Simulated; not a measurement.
# The (100) face of bcc Mo (8-atom slab): surface electronic structure

Wanted: the bands by layer, the work function or ionisation potential, and valence spectra of the (100) face of bcc Mo (8-atom slab).

Program: an electronic-structure code. Level of theory: DFT, PBEsol, plane-wave PAW, default files, scalar-relativistic. Results are calculated unless marked as measured.

## Step 1: Set-up

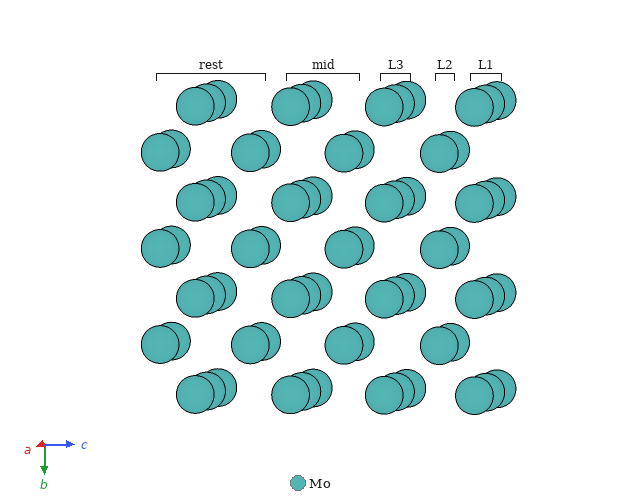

The cell as given, from the side, with the c axis across the page (molybdenum teal). 2×3×1 cells are drawn. Some periodic images of atoms are drawn too.

The cell holds 8 atoms: 8 Mo. Cell: a = 3.147 Å, b = 3.147 Å, c = 24.014 Å, α = 90.0°, β = 90.0°, γ = 90.0°. It derives from Mo. How the cell was made: stoichiometric; both faces alike. Regions: L1, 1 atom (1 Mo); L2, 1 atom (1 Mo); L3, 1 atom (1 Mo); mid, 2 atoms (2 Mo); rest, 3 atoms (3 Mo). Vacuum lies along c.

## Step 2: Layer-resolved bands, DOS and potential

The main run: bands along the zone's path, each state's share in the top and middle regions, the DOS and the planar potential.

File input.yaml:

```yaml
crystal:
  lattice:
    - [3.14683, 0.0, 0.0]
    - [0.0, 3.14683, 0.0]
    - [0.0, 0.0, 24.013905]
  atoms:
    - { symbol: Mo, position: [1.0, 1.0, 0.7195441911] }
    - { symbol: Mo, position: [0.5, 0.5, 0.6636009088] }
    - { symbol: Mo, position: [1.0, 1.0, 0.5957667952] }
    - { symbol: Mo, position: [0.5, 0.5, 0.532760499] }
    - { symbol: Mo, position: [1.0, 1.0, 0.467239501] }
    - { symbol: Mo, position: [0.5, 0.5, 0.4042332048] }
    - { symbol: Mo, position: [1.0, 1.0, 0.3363990912] }
    - { symbol: Mo, position: [0.5, 0.5, 0.2804558089] }
kpoints:
  mp_grid: { grid: [12, 12, 1] }
scf:
  occupations: { method: fermi_dirac, width: 0.05 }
  n_extra_bands: 9
hamiltonian:
  xc: pbesol
  pseudopotentials: { kind: paw }
output:
  forces: true
  write_potential: true
  volumetric_format: []
  dos:
    projected: true
    de: 0.05
    e_range: [-30, 12]
    method: { smearing: { sigma: 0.15, scheme: gaussian } }
  eigenstates:
    kpoints:
      - [0.5, 0.5, 0.0]
      - [0.475, 0.475, 0.0]
      - [0.45, 0.45, 0.0]
      - [0.425, 0.425, 0.0]
      - [0.4, 0.4, 0.0]
      - [0.375, 0.375, 0.0]
      # [... 40 more points ...]
      - [0.5, 0.42857143, 0.0]
      - [0.5, 0.46428571, 0.0]
    e_range: [-8.0, 4.0]
    unfold:
      supercell_matrix: [[1, 0, 0], [0, 1, 0], [0, 0, 1]]
      layers:
        axis: 3
        edges: [0.113885, 0.370316, 0.410139, 0.589861, 0.629683, 0.886114]
```

On the command line:

```sh
$ dft run input.yaml --threads 4 --pin off --max-ram 8192MiB --backend cpu --events-out ev --progress --plain --runs-dir out
```

Numbers of over 12 decimals in the logs are rounded to 6 here.

What it wrote:

```text
scf.n_extra_bands = 9 over 56 filled bands (N_el = 112.0): the run solves 65 bands
Engine: dft, x86_64-unknown-linux-gnu
Pseudopotentials: kind: paw
Pseudopotential: Mo, paw, valence charge 14, recommended cutoff 420 eV (normal), Mo.paw
Functional definition: PBEsol
  exchange = pbesol_x
  correlation = pbesol_c
Crystal: 8 atoms, lattice volume = 237.799 Å³
Basis set: ecut = 420 eV, 4697 PW (Γ), exchange–correlation on 48×48×324 points (8 copies of the dense FFT grid, shifted against one another)
Bands: 65, of which v1, the nominal top of the filled ones, is band 56 counted from 1 (55 counted from 0)
Symmetry: 16 space group operations
Space group: P4/nmm (ITA 129), of the structure as read, at distance tolerance 6.2e-5 Å
k-points: 28 of 144
Non-local potential: Mo, projectors of the file, l = 0: 3, l = 1: 2, l = 2: 2, l = 3: 1
PAW form: soft (Blöchl's): semilocal exchange-correlation on the pseudo side does not see the compensation charge
PAW frozen core: Mo, regenerated for the run's functional, and the local potential with it (the file was generated under x = pbe(κ = 0.804, μ = 0.219515), c = pbe(β = 0.066725))
PAW one-centre angular grid: Mo, 590 points (default); XC on 64 Gauss nodes
Initial density: superposition of atomic densities (neutral atoms: chi_scale 0, normalization atom), corrected by the library's trained network
Initial wavefunctions: pseudopotential atomic-orbital guess
Functional: x = pbesol(κ = 0.804, μ = 0.123457), c = pbesol(β = 0.046)
SCF iter   1: F=—  HF=-39175.422431 eV  |F-HF|=—  |Δ(HF+E_count)|=         —  Δρ=8.12e-3  dr2=4.41e-1  ethr=1.77e-3  ⟨swp⟩=9.0  Hψ=8486  notcnv=0
preconditioner: auto → LDOS  [metal: Δε(μ)=0.017 eV  Ē_g=3.828 eV  σ=0.050 eV  W_gap=0.08  n_scr=62 (ndim 8)  ℏωp=16.7 eV  f_vac=0.421  D(μ)=7.19/eV (n_scr^D=52)  β→1.0]
SCF iter   2: F=—  HF=-39175.398093 eV  |F-HF|=—  |Δ(HF+E_count)|=   2.43e-2  Δρ=5.04e-3  dr2=1.17e-1  ethr=3.93e-4  ⟨swp⟩=2.6  Hψ=2979  notcnv=0  defer=17
SCF iter   3: F=—  HF=-39175.385155 eV  |F-HF|=—  |Δ(HF+E_count)|=   1.29e-2  Δρ=1.77e-3  dr2=2.05e-2  ethr=1.05e-4  ⟨swp⟩=2.2  Hψ=2692  notcnv=0  defer=17
SCF iter   4: F=—  HF=-39175.383828 eV  |F-HF|=—  |Δ(HF+E_count)|=   1.33e-3  Δρ=4.34e-4  dr2=8.03e-4  ethr=1.83e-5  ⟨swp⟩=2.4  Hψ=2478  notcnv=0  defer=17
SCF iter   5: F=—  HF=-39175.383712 eV  |F-HF|=—  |Δ(HF+E_count)|=   1.16e-4  Δρ=1.31e-4  dr2=6.86e-5  ethr=7.17e-7  ⟨swp⟩=2.7  Hψ=2643  notcnv=0  defer=17
SCF iter   6: F=—  HF=-39175.384073 eV  |F-HF|=—  |Δ(HF+E_count)|=   3.61e-4  Δρ=4.24e-5  dr2=1.06e-5  ethr=6.12e-8  ⟨swp⟩=2.7  Hψ=3046  notcnv=0  defer=17
SCF iter   7: F=—  HF=-39175.384075 eV  |F-HF|=—  |Δ(HF+E_count)|=   2.29e-6  Δρ=1.52e-5  dr2=1.22e-6  ethr=9.44e-9  ⟨swp⟩=2.1  Hψ=2389  notcnv=0  defer=17
SCF iter   8: F=-39175.384075 eV  HF=-39175.384075 eV  |F-HF|=5.17e-8  |Δ(HF+E_count)|=   2.22e-7  Δρ=3.96e-6  dr2=8.52e-8  ethr=8.93e-11  ⟨swp⟩=15.9  Hψ=16772  notcnv=0
SCF 1 converged in 8 iterations: F = -39175.384075 eV  dr2 = 8.52e-8
  greatest PAW one-centre occupation: 0.999 electrons in one spin orbital (limit 2), on the Mo atom at site 7 (counted from 0), in its partial waves of l = 0
NSCF: frozen V_eff on 48 k-points
WARN: The output density's exchange-correlation potential varies sharply where the density is thin. Do not read a vacuum level from v_tot or v_xc, or from such a field of the output density. On a cell that repeats whose density bears no net charge and no dipole along the vacuum's axis use v_es (v_loc + v_h of the components); under efield.dipole_correction with no amplitude use v_es + v_field, which holds any externa [...]
SCF converged after 8 iterations
Free energy (F): -39175.384075 eV
Harris-Foulkes:  -39175.384075 eV  (|F-HF|=5.17e-8)
Internal energy: -39175.326400 eV  (E = F + TS)
E sigma→0 (E₀):  -39175.355237 eV
Entropy (-TS):   -0.057676 eV (-7.209 meV/atom)
Fermi energy:    9.143058 eV
--- Per-component energies (eV) ---
  E_band       = -1744.951596
  E_kinetic    = 3529.967009
  E_local      = -117027.298110  (includes V_loc(G=0)·N_el)
  E_nonlocal   = 1163.197975
  E_hartree    = 56788.692762
  E_xc         = -1456.389509
  E_vxc        = -1823.994221  (∫ρ·V_xc dr)
  E_paw        = -25152.588670  (= ΣΔE_a)
  E_vpaw       = -1164.175897  (= ΣTr[D̂ρ^β])
  E_aug_tail   = 0.000310  (compensation charges beyond the density's cutoff)
  E_ewald      = 42977.417440
  E_core_change = 1.674395  (= ΣΔE_core)
  E_smearing   = -0.057676  (= −TS)
  E_closure    = -0.000000  (closes the sum)
  Σ components = -39175.384075   (vs F -39175.384075, Δ=0.00e0)
--- Forces (eV/Å), atoms counted from 1 ---
  atom   1  Mo     0.00000000     0.00000000     0.06597487
  atom   2  Mo     0.00000000     0.00000000    -0.01110155
  atom   3  Mo     0.00000000     0.00000000    -0.07265692
  atom   4  Mo     0.00000000    -0.00000000     0.32748508
  atom   5  Mo     0.00000000    -0.00000000    -0.32748508
  atom   6  Mo     0.00000000     0.00000000     0.07265692
  atom   7  Mo     0.00000000     0.00000000     0.01110155
  atom   8  Mo     0.00000000     0.00000000    -0.06597487
  max |Σ_I F_I| component: 2.78e-17 eV/Å
--- Band table (eV; the first three rows and the last of 28) ---
  k-point 0: bands = [... 52 lower, 8.2774, 8.6250, 8.7220, 8.7220, 9.0983, 9.1212, 9.1287, 9.2907, ... 5 higher]
  k-point 1: bands = [... 52 lower, 8.5096, 8.6497, 8.7213, 8.8763, 8.9990, 9.0688, 9.2373, 9.3416, ... 5 higher]
  k-point 2: bands = [... 52 lower, 8.4301, 8.5808, 8.5973, 8.9899, 9.1420, 9.3942, 9.6148, 9.7452, ... 5 higher]
  k-point 27: bands = [... 52 lower, 9.4900, 9.4900, 10.5759, 10.5759, 11.0198, 11.0198, 11.3159, 11.3159, ... 5 higher]
```

It took 16 s on 4 threads of Intel Xeon at 2.80GHz (Skylake/Cascade Lake), shared host; peak memory 0.96 GiB.

Reading the cycles: dr2 is the Hartree energy of the density residual (eV), the measure of convergence; HF is the Harris–Foulkes estimate of the energy, which meets the free energy F at convergence.

This step gave:

```yaml
free_energy: -39175.3841 eV
energy_at_zero_smearing: -39175.3552 eV
smearing_term_ts: 0.05768 eV
fermi_energy: 9.143 eV
symmetry_operations: 16
zero_of_energy: Fermi level
share_of_occupied_states_in_no_projected_shell: 0.0114 of the occupied states in the window
dos_at_the_fermi_level: 7.027 states/eV/cell
work_function_upper_face: 3.943 eV
work_function_lower_face: 3.943 eV
```

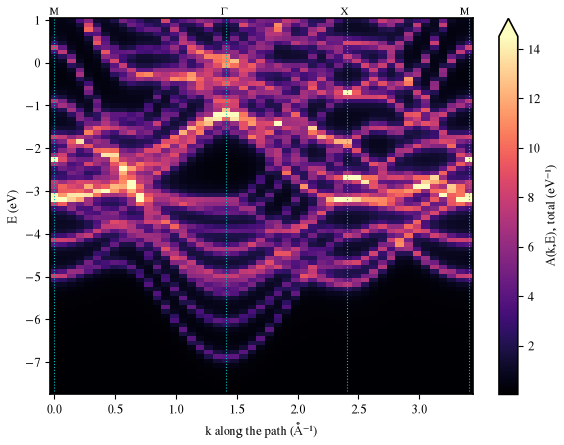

A(k,E), total over k along the path and E. Zero: Fermi level.

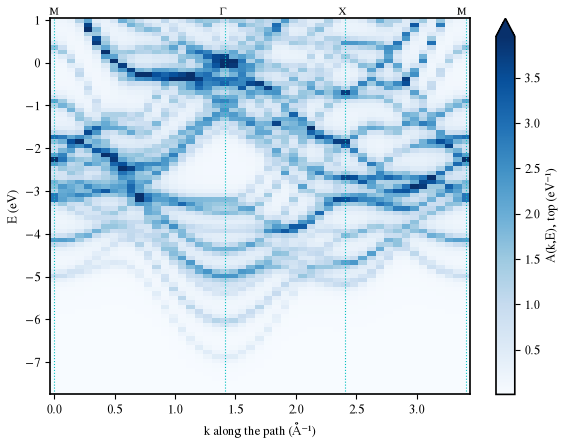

A(k,E), top over k along the path and E. Zero: Fermi level.

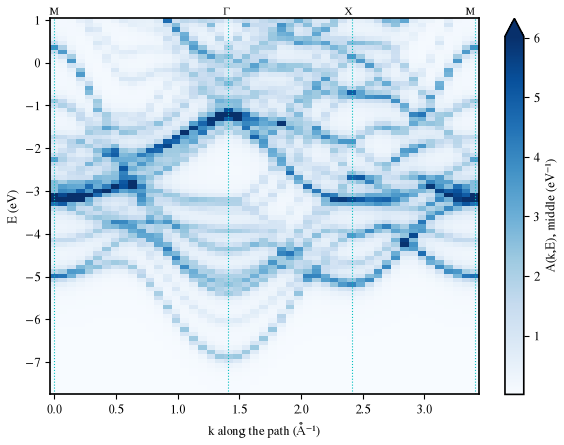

A(k,E), middle over k along the path and E. Zero: Fermi level.

Peaks of A(k,E) at the labelled points: for each region the eleven nearest the zero at most, each over 6 % of that point's highest, and the highest may be left out; weight and spread sum the levels within three half widths or 0.3 eV, so near peaks share levels. Peaks of the spectral function, the first 40 of 78 rows:

| point | weight on | E (eV) | A (1/eV) | weight near the peak | rms spread of levels (eV) |
| --- | --- | --- | --- | --- | --- |
| M | total | -4.16 | 8.271 | 2 | 0 |
| M | total | -3.18 | 20.09 | 6 | 0.04 |
| M | total | -2.82 | 9.51 | 2 | 0 |
| M | total | -2.26 | 15.67 | 4 | 0.019 |
| M | total | -1.76 | 8.572 | 2 | 0 |
| M | total | -0.92 | 8.1 | 2 | 0 |
| M | total | 0.34 | 8.083 | 2 | 0 |
| M | top | -4.16 | 2.278 | 0.558 | 0 |
| M | top | -3.14 | 3.617 | 0.971 | 0.032 |
| M | top | -2.82 | 2.313 | 0.496 | 0 |
| M | top | -2.26 | 5.293 | 1.362 | 0.019 |
| M | top | -1.76 | 3.177 | 0.752 | 0 |
| M | top | -0.92 | 2.317 | 0.571 | 0 |
| M | top | 0.34 | 1.631 | 0.399 | 0 |
| M | middle | -4.16 | 1.54 | 0.35 | 0 |
| M | middle | -3.2 | 10.22 | 3.143 | 0.042 |
| M | middle | -2.84 | 3.267 | 1.489 | 0.151 |
| M | middle | -2.26 | 3.302 | 0.821 | 0.019 |
| M | middle | -1.76 | 1.657 | 0.374 | 0 |
| M | middle | -0.92 | 2.424 | 0.599 | 0 |
| M | middle | 0.34 | 3.757 | 0.939 | 0 |
| Γ | total | -3.92 | 4.577 | 1 | 0 |
| Γ | total | -3.48 | 5.063 | 3 | 0.116 |
| Γ | total | -3.24 | 8.216 | 3 | 0.116 |
| Γ | total | -1.54 | 5.525 | 2 | 0.121 |
| Γ | total | -1.2 | 17.92 | 6 | 0.076 |
| Γ | total | -0.86 | 10.23 | 3 | 0.089 |
| Γ | total | -0.44 | 10.81 | 3 | 0.046 |
| Γ | total | -0.02 | 13.87 | 5 | 0.086 |
| Γ | total | 0.14 | 10.99 | 6 | 0.149 |
| Γ | total | 0.38 | 5.625 | 3 | 0.11 |
| Γ | top | -3.92 | 0.922 | 0.187 | 0 |
| Γ | top | -3.48 | 1.891 | 0.906 | 0.124 |
| Γ | top | -3.24 | 2.094 | 0.906 | 0.124 |
| Γ | top | -1.54 | 0.909 | 0.34 | 0.12 |
| Γ | top | -1.16 | 2.485 | 1.566 | 0.159 |
| Γ | top | -1.06 | 2.544 | 1.566 | 0.159 |
| Γ | top | -0.86 | 2.994 | 0.982 | 0.092 |
| Γ | top | -0.42 | 3.765 | 1.021 | 0.044 |
| Γ | top | -0.02 | 5.661 | 1.924 | 0.082 |

The DOS has structure finer than the step of the table below, so its rows give means over 0.5 eV, whole bins alone (the curve runs from -8.72 to 0.775 eV). Peaks (eV: height): total -3.92: 11.4, -3.12: 13.9, -1.62: 11.7, -0.42: 10.5; Mo 4d -3.92: 9.52, -3.12: 13.0, -1.62: 10.1, -0.42: 9.64; Mo 5s -4.72: 2.11, -3.83: 1.76, -3.33: 1.09, -1.52: 1.33; Mo 5p* -3.12: 0.229, -1.73: 0.366, -0.03: 0.400, 0.38: 0.375.

* holds the states left over by the projection beside any projected weight of its own. Table of DOS by E, zero at the Fermi level; means over each step; values in states/eV/cell:

| E (eV) | total | Mo 4d | Mo 5s | Mo 5p* |
| --- | --- | --- | --- | --- |
| -7.5 | 3.4e-5 | 0 | 3.3e-5 | 0 |
| -7.0 | 0.0854 | 3.3e-4 | 0.0840 | 0.00101 |
| -6.5 | 0.306 | 0.00404 | 0.296 | 0.00587 |
| -6.0 | 0.540 | 0.0208 | 0.504 | 0.0150 |
| -5.5 | 1.06 | 0.266 | 0.767 | 0.0304 |
| -5.0 | 4.78 | 3.33 | 1.38 | 0.0773 |
| -4.5 | 7.88 | 6.24 | 1.52 | 0.127 |
| -4.0 | 9.79 | 8.28 | 1.34 | 0.168 |
| -3.5 | 9.23 | 8.07 | 1.01 | 0.158 |
| -3.0 | 13.0 | 12.3 | 0.487 | 0.221 |
| -2.5 | 10.1 | 9.58 | 0.344 | 0.194 |
| -2.0 | 9.62 | 8.72 | 0.641 | 0.254 |
| -1.5 | 10.3 | 8.85 | 1.11 | 0.347 |
| -1.0 | 6.25 | 5.19 | 0.750 | 0.311 |
| -0.5 | 9.03 | 8.19 | 0.575 | 0.267 |
| 0.0 | 7.11 | 6.22 | 0.566 | 0.324 |
| 0.5 | 6.03 | 5.18 | 0.559 | 0.290 |

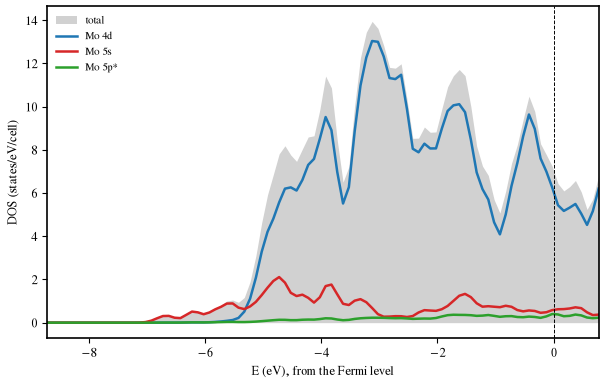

DOS against E.

This run's widths, added to any smearing of the DOS itself: Gaussian 0.15 eV, Lorentzian 0.1 eV. Table of intensity by binding energy, zero at the Fermi level; values in % of the maximum within 13 eV:

| binding energy (eV) | 21.2 eV | 40.8 eV | 1486.7 eV | 8047.8 eV |
| --- | --- | --- | --- | --- |
| -1 | 0.867 | 0.937 | 0.868 | 0.941 |
| 0 | 29.3 | 32.5 | 29.1 | 30.2 |
| 1 | 42.5 | 45.0 | 43.6 | 55.4 |
| 2 | 70.1 | 72.0 | 70.5 | 71.5 |
| 3 | 98.9 | 99.2 | 98.7 | 87.7 |
| 4 | 67.7 | 66.8 | 70.4 | 92.0 |
| 5 | 27.7 | 26.6 | 31.1 | 63.6 |
| 6 | 1.08 | 1.13 | 2.36 | 16.3 |
| 7 | 0.388 | 0.399 | 0.607 | 2.98 |
| 8 | 0.223 | 0.226 | 0.241 | 0.415 |

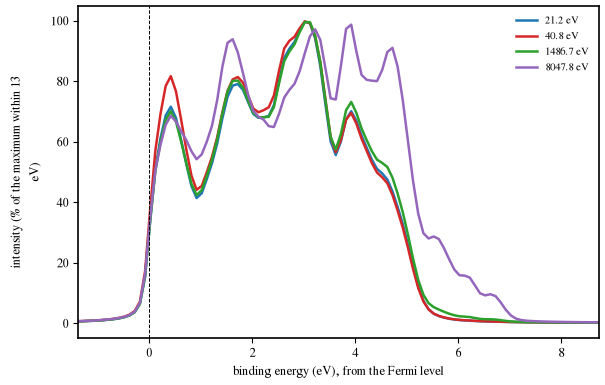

Intensity against binding energy.

Maxima picked by a test of local sharpness, so broad peaks and shoulders can be missing; peaks within 0.45 eV of a curve's cut are left out. Valence peaks, by row:

| photon energy (eV) | binding energy (eV) | height (% of the maximum within 13 eV) | main shell | its share (%) |
| --- | --- | --- | --- | --- |
| 21.2 | 3.9 | 70.22 | Mo 4d | 99.76 |
| 21.2 | 3.05 | 100 | Mo 4d | 99.89 |
| 21.2 | 1.7 | 79.22 | Mo 4d | 99.77 |
| 21.2 | 0.4 | 71.68 | Mo 4d | 99.84 |
| 40.8 | 3.9 | 69.74 | Mo 4d | 99.51 |
| 40.8 | 3.05 | 100 | Mo 4d | 99.85 |
| 40.8 | 1.7 | 81.46 | Mo 4d | 99.69 |
| 40.8 | 0.4 | 81.92 | Mo 4d | 99.83 |
| 1487 | 3.9 | 73.36 | Mo 4d | 94.14 |
| 1487 | 3.1 | 100 | Mo 4d | 98.04 |
| 1487 | 1.7 | 80.46 | Mo 4d | 96.15 |
| 1487 | 0.4 | 70.15 | Mo 4d | 97.55 |
| 8048 | 6.65 | 9.601 | Mo 5s | 95.99 |
| 8048 | 5.55 | 28.76 | Mo 5s | 92.42 |
| 8048 | 4.7 | 91.64 | Mo 5s | 63.87 |
| 8048 | 3.9 | 100 | Mo 4d | 51.01 |
| 8048 | 3.2 | 97.17 | Mo 4d | 71.54 |
| 8048 | 1.6 | 94.36 | Mo 4d | 59.57 |
| 8048 | 0.45 | 68.57 | Mo 4d | 72.85 |

The planar mean, electrostatic potential oscillates, so the rows of the table below give means over windows of 1.48 Å about each position, cut where the curve ends. Its maxima inside the range that stand out by 2 % of the span (Å: eV): 7.4: -13.0, 8.9: -7.94, 10.5: -9.99, 12.0: -8.84, 13.5: -9.99, 15.1: -7.94, 16.6: -13.0. Its minima: 6.8: -16.3, 8.0: -16.5, 9.8: -16.2, 11.3: -16.3, 12.7: -16.3, 14.2: -16.2, 16.0: -16.5, 17.2: -16.3.

From the Fermi level. Planar mean, electrostatic potential against z; means over each step:

| z (Å) | planar mean, electrostatic potential (eV) |
| --- | --- |
| 0.74 | 3.94 |
| 2.22 | 3.94 |
| 3.70 | 3.88 |
| 5.18 | 2.14 |
| 6.66 | -12.4 |
| 8.14 | -13.5 |
| 9.62 | -12.9 |
| 11.10 | -13.2 |
| 12.58 | -12.9 |
| 14.06 | -13.1 |
| 15.54 | -12.5 |
| 17.02 | -14.1 |
| 18.50 | -0.0335 |
| 19.98 | 3.81 |
| 21.46 | 3.94 |
| 22.94 | 3.94 |

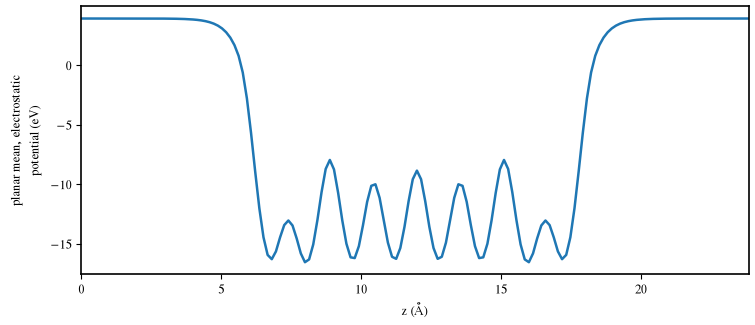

Planar mean, electrostatic potential against z.

Shapes are the site's partial DOS without matrix elements, which overweights lines from ligand s bands. Intensity, Mo L-beta2 against emission energy less the core level's binding energy, zero at the Fermi level; read off at these points:

| emission energy less the core level's binding energy (eV) | intensity, Mo L-beta2 (% of the unpolarised maximum) |
| --- | --- |
| -8.0 | 6.61 |
| -7.0 | 11.0 |
| -6.0 | 21.9 |
| -5.0 | 48.2 |
| -4.0 | 80.3 |
| -3.0 | 99.1 |
| -2.7 | 99.9 |
| -2.0 | 94.3 |
| -1.0 | 75.9 |
| 0.0 | 48.1 |
| 1.0 | 21.4 |

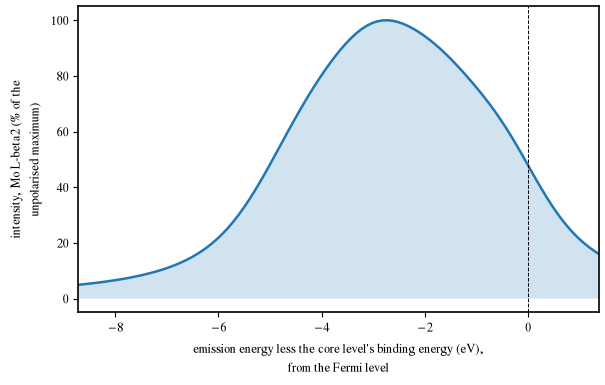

Intensity, Mo L-beta2, plotted against emission energy less the core level's binding energy.

Shapes are the site's partial DOS without matrix elements, which overweights lines from ligand s bands. Emission peaks, by row:

| line | energy (eV) | height (%) |
| --- | --- | --- |
| Mo L-beta2 | -2.75 | 100 |

The spectra weight each projected shell by its atomic cross section (Dirac–Hartree–Slater) and angular factor, for linear light with the analyser at 10° from the polarisation. Broadening, on top of any smearing of the DOS itself: a Gaussian of 0.15 eV and a Lorentzian of 0.1 eV plus 0 times the binding energy (full widths), Fermi edge at 20 K. Each atom is damped by exp[−depth/(λ cos θ)], θ = 0° from the normal, λ from the universal curve. Curves are cut 10 eV under the photon energy, above any shell that the free atom's threshold puts out of reach, or at the lower edge of the window: 8.8 eV at 21.2 eV, 8.8 eV at 40.8 eV, 8.8 eV at 1486.7 eV and 8.8 eV at 8047.8 eV. A star in tables and legends marks shells that hold the states left over by the projection (1.1 % of the filled ones), a stand-in for orbitals that the files don't project on. Dipole terms alone, which is rough above 3 keV; no background, satellites or final-state effects.

Share of each shell in the spectrum's area (%), by photon energy:

| shell | 21.2 eV | 40.8 eV | 1486.7 eV | 8047.8 eV |
| --- | --- | --- | --- | --- |
| Mo 5s | 0.1 | 0.3 | 4.4 | 41.8 |
| Mo 4d | 99.8 | 99.6 | 95.3 | 57.1 |

(Part 1 of 2 ends here.)

[Logs are printed without paths, hosts, clocks, repeated set-up lines and the standing remarks that a program may print on its own settings, such as how far it seeks lower states.]

[Hosts, paths, dates, database ids (printed as entryN), source tags and the programs' standing remarks are cut or masked in the printed files.]

[Maps of the electrostatic potential energy from the program leave out the sawtooth potential of an applied field or a dipole correction, so their vacuum need not be flat; work functions include it.]
